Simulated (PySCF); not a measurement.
**SO2 (SMILES O=S=O): levels of theory compared**

Aim: a comparison of 6 runs (B2PLYP/def2-TZVPP, B3LYP/def2-TZVPP, BLYP/def2-TZVPP, PBE/def2-TZVPP, TPSS/def2-TZVPP, r2SCAN/def2-TZVPP) of SO2. 

The calculation is run with PySCF 2.14.0.

3 further runs of the same task are left out: 3 set aside as unsound or not needed.

**What is known from experiment.**

In its ground state SO$_2$ is a bent molecule with two equivalent, short S–O bonds of multiple-bond character, whose motions are a symmetric stretch $\nu_1$, a bend $\nu_2$ and an antisymmetric stretch $\nu_3$.

For the ground state, FTIR absorption of 1000 µL/L SO$_2$ in SF$_6$ at about atmospheric pressure has its characteristic peak at $1360$ cm$^{-1}$ [2]. The source calls this the symmetrical stretch [2], but the position is that of $\nu_3$; $\nu_1$ lies well below it. The monomer in its stable site in solid argon at 10 K has $\nu_3$ at $1355.0$ cm$^{-1}$ [3], and the small difference may come from the matrix.

Most of the values here are for the excited $\tilde{C}\,^1B_2$ state. Its 0–0 origin, from rotationally resolved UV spectra of earlier work, is $42573.450 \pm 0.004$ cm$^{-1}$ (uncertainties for this state are $2\sigma$) [1]. This origin includes the change in zero-point energy, which puts it roughly 700 cm$^{-1}$ below the difference between the potential minima. The same earlier work gives $\nu_2 = 377.483 \pm 0.004$ cm$^{-1}$, and a Coriolis-deperturbed fit based on earlier data gives $\nu_1 = 960.047 \pm 0.019$ cm$^{-1}$ [1].

IR-UV double resonance fluorescence in a supersonic jet places the $\nu_3$ fundamental at $212.576 \pm 0.006$ cm$^{-1}$ and the deperturbed levels $(0,0,3)$ and $(0,0,5)$ at $890.943 \pm 0.011$ and $1595.795 \pm 0.013$ cm$^{-1}$ [1]. The step from one to three quanta is thus 678 cm$^{-1}$, more than three times the fundamental, so no harmonic ladder describes this mode. Combination levels include $(0,1,1)$ at $582.196 \pm 0.010$ cm$^{-1}$, also deperturbed, and $(1,0,1)$ at $1261.311 \pm 0.007$ cm$^{-1}$ [1].

The effective rotational constants of the $\tilde{C}$ zero-point level, again from earlier work, are $A = 1.15050 \pm 0.00009$, $B = 0.34751 \pm 0.00005$ and $C = 0.26537 \pm 0.00004$ cm$^{-1}$ [1]. With one quantum of $\nu_3$ they become $1.1474 \pm 0.0016$, $0.3444 \pm 0.0005$ and $0.2614 \pm 0.0004$ cm$^{-1}$ [1].

In the absorption band between 190 and 220 nm, trace SO$_2$ in SF$_6$ has a peak at $205.79$ nm, located from the common zero of first-derivative spectra taken with an excimer lamp [4]. It is a single vibronic feature and not a vertical excitation energy.

Double ionisation of an effusive jet by $40.81$ eV photons, followed by electron and ion coincidences, yields O$_2^+$ + S$^+$ with an onset at about $35.3$ eV and peak intensity at about $36.2$ eV [5]. The channel arises from dication states in the region of $^3B_1$, $^1B_1$ and $^1B_2$, and its onset is well above the thermodynamic threshold for ground-state products [5].

Sources

[1] "Observation of b$_2$ symmetry vibrational levels of the SO$_2$ $\tilde{\mbox{C}}$ $^1$B$_2$ state: Vibrational level staggering, Coriolis interactions, and rotation-vibration constants" (2016, arXiv:1604.06817)
[2] "Electrochemical and Infrared Absorption Spectroscopy Detection of SF6 Decomposition Products" (2017, doi:10.3390/s17112627)
[3] "Structure and IR Spectroscopic Properties of HNCO Complexes with SO2 Isolated in Solid Argon" (2021, doi:10.3390/molecules26216441)
[4] "Application of Excimer Lamp in Quantitative Detection of SF6 Decomposition Component SO2" (2021, doi:10.3390/s21248165)
[5] "Abiotic molecular oxygen production -- ionic pathway from sulphur dioxide" (2021, arXiv:2108.12672)

This is context; the session makes no direct comparison.

## Step 1: The molecule

The species is SO2 (3 atoms), meant as a singlet with charge 0. SMILES: `O=S=O`. Geometry: relaxed at GFN2-xTB.

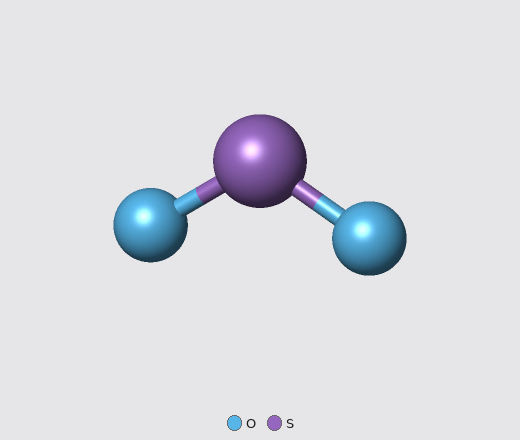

Viewed from a chosen angle; oxygen blue, sulfur purple.

## Step 2: A single-point energy at B2PLYP/def2-TZVPP (run 1)

job.py reads:

```python
from pyscf import gto, dft, mp

molecule = gto.Mole()
molecule.atom = '''
O       -0.970250       0.629650      -0.459050
S        0.280030       0.371410       0.194090
O        0.690220      -1.001060       0.264960
'''
molecule.max_memory = 1860
molecule.charge = 0
molecule.basis = 'def2-tzvpp'
molecule.verbose = 4
molecule.build()

mf = dft.RKS(molecule, xc='0.53*HF + 0.47*B88, 0.73*LYP')
mf.conv_tol = 1e-10
mf.grids.level = 5
mf.kernel()
if not mf.converged:
    mf = mf.newton().run(mf.mo_coeff, mf.mo_occ)

pt = mp.MP2(mf, frozen=7).run()
etot = mf.e_tot + 0.27 * pt.e_corr
print('PT2 part  %.8f' % (0.27 * pt.e_corr))
print('E(%s) = %.9f' % ('B2PLYP', etot))
```

Launch:

```console
$ OMP_NUM_THREADS=1 python job.py
```

The program printed:

```text
PySCF version 2.14.0

[... 75 lines left out ...]
converged SCF energy = -548.276262784754
[... 1 line left out ...]
******** <class 'pyscf.mp.mp2.RMP2'> ********
nocc = 9, nmo = 97
frozen orbitals 7
E(RMP2) = -549.09003627173  E_corr = -0.813773486976175
E(SCS-RMP2) = -549.061186293489  E_corr = -0.784923508735099
E_corr(same-spin) = -0.221082318041898
E_corr(oppo-spin) = -0.592691168934278
PT2 part  -0.21971884
E(B2PLYP) = -548.495981626
```

It took 12 s on 1 thread of Arm Neoverse V1, shared host; peak memory 0.52 GiB.

## Step 3: The energy at B3LYP/def2-TZVPP (run 2)

run.py reads:

```python
from pyscf import gto, dft

mol = gto.M(
    atom='''
O     -1.833507     1.189866    -0.867479
S      0.529180     0.701863     0.366777
O      1.304327    -1.891729     0.500702
''',
    unit='bohr',
    verbose=4,
    charge=0,
    basis='def2-tzvpp',
    max_memory=1860,
)

mf = dft.RKS(mol, xc='b3lyp')
mf.grids.level = 5
mf.conv_tol = 1e-10
mf.kernel()
if not mf.converged:
    mf = mf.newton().run(mf.mo_coeff, mf.mo_occ)

energy = mf.e_tot
print('E = %.10f Eh' % energy)
```

Launch:

```console
$ OMP_NUM_THREADS=1 python run.py
```

The program printed:

```text
PySCF version 2.14.0

[... 71 lines left out ...]
converged SCF energy = -548.721982925241
E = -548.7219829252 Eh
```

Run time: 11 s. Hardware: 1 thread of Arm Neoverse V1, shared host; peak memory 0.52 GiB.

Run 3 isn't shown in full; the table further down has it.

## Step 4: The energy at PBE/def2-TZVPP (run 4)

run.py reads:

```python
from pyscf import gto, dft

mol = gto.M(
    atom='O -0.970250 0.629650 -0.459050; S 0.280030 0.371410 0.194090; O 0.690220 -1.001060 0.264960',
    verbose=3,
    max_memory=1860,
    basis='def2-tzvpp',
)

mf = dft.RKS(mol)
mf.xc = 'pbe'
mf.conv_tol = 1e-10
mf.grids.level = 5
mf.kernel()
if not mf.converged:
    mf = mf.newton().run(mf.mo_coeff, mf.mo_occ)

e_final = mf.e_tot
print('E(%s) = %.9f' % ('PBE', e_final))
```

Launch:

```console
$ OMP_NUM_THREADS=1 python run.py
```

The program printed:

```text
converged SCF energy = -548.400405011864
E(PBE) = -548.400405012
```

It took 11 s on 1 thread of Arm Neoverse V1, shared host; peak memory 0.52 GiB.

Run 5 isn't shown in full; the table further down has it.

## Step 5: The energy at r2SCAN/def2-TZVPP (run 6)

calc.py reads:

```python
from pyscf import gto, dft

molecule = gto.M(
    atom='''
O     -1.833507     1.189866    -0.867479
S      0.529180     0.701863     0.366777
O      1.304327    -1.891729     0.500702
''',
    max_memory=1860,
    unit='bohr',
    basis='def2-tzvpp',
    verbose=3,
)

myscf = dft.RKS(molecule)
myscf.xc = 'r2scan'
myscf.conv_tol = 1e-10
myscf.grids.level = 5
myscf.kernel()
if not myscf.converged:
    myscf = myscf.newton().run(myscf.mo_coeff, myscf.mo_occ)

e_tot = myscf.e_tot
print('E(%s) = %.9f' % ('R2SCAN', e_tot))
```

Launch:

```console
$ OMP_NUM_THREADS=1 python calc.py
```

The program printed:

```text
converged SCF energy = -548.614801073979
E(R2SCAN) = -548.614801074
```

Run time: 22 s. Hardware: 1 thread of Arm Neoverse V1, shared host; peak memory 0.55 GiB.

## Step 6: All runs side by side

```csv
run,level,frozen core orbitals,energy (Eh),dipole moment (D),HOMO energy (eV),LUMO energy (eV),wall time
1,B2PLYP/def2-TZVPP,7,-548.495982,2.06,-11.11,-2.05,12 s
2,B3LYP/def2-TZVPP,–,-548.721983,1.87,-9.36,-3.66,11 s
3,BLYP/def2-TZVPP,–,-548.706415,1.73,-7.90,-4.21,11 s
4,PBE/def2-TZVPP,–,-548.400405,1.66,-7.98,-4.31,11 s
5,TPSS/def2-TZVPP,–,-548.751709,1.66,-8.09,-4.27,24 s
6,r2SCAN/def2-TZVPP,–,-548.614801,1.70,-8.33,-4.31,22 s
```

## Step 7: Summary of results

```
            quantity          value
 run 6: total energy  -548.61480 Eh
run 6: dipole moment         1.70 D
  run 6: HOMO energy       -8.33 eV
  run 6: LUMO energy       -4.31 eV
run 6: HOMO–LUMO gap        4.02 eV
```

What this shows: The dipole moment (its size) runs from 1.66 D (PBE/def2-TZVPP) to 2.06 D (B2PLYP/def2-TZVPP). A double hybrid's value is that of its SCF part. The HOMO–LUMO gap runs from 3.67 eV (PBE/def2-TZVPP) to 9.06 eV (B2PLYP/def2-TZVPP). Totals of different functionals can't be ranked against each other. All runs together took 92 s, the longest 24 s.
